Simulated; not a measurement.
# WS₂: electron bands, by element

Two layers of WS₂, a = 3.153 Å in the plane. Calculated with the PBE functional and spin–orbit coupling (a plane-wave cutoff of 300 eV and 12 × 12 × 1 k-points). The size of the dots shows how much of each state lies on each element, as shares of the weight projected on atoms.

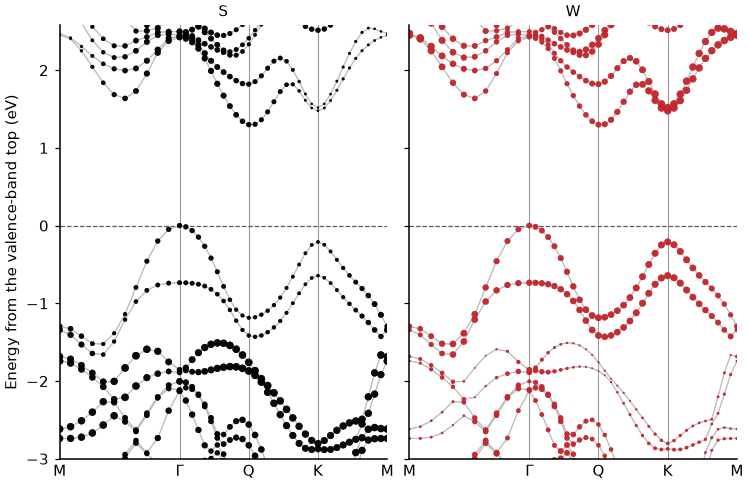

At the valence-band top, at Γ, 55 % of the weight lies on W and 45 % on S. At the conduction-band bottom, at Q, 55 % of the weight lies on W and 45 % on S. On the lines shown, the highest filled state is at Γ, the lowest empty one at Q. That makes an indirect gap of 1.30 eV. Vertical transitions start at 1.69 eV, at K. PBE as a rule gives too small a gap, so the measured one is probably larger.

The run (SCF and bands, PBE+D3(BJ), spin-orbit, WS2, 6 atoms, k-mesh 12×12×1, cutoff 300 eV) took 35 s on 4 threads of Arm Neoverse V2, shared host.
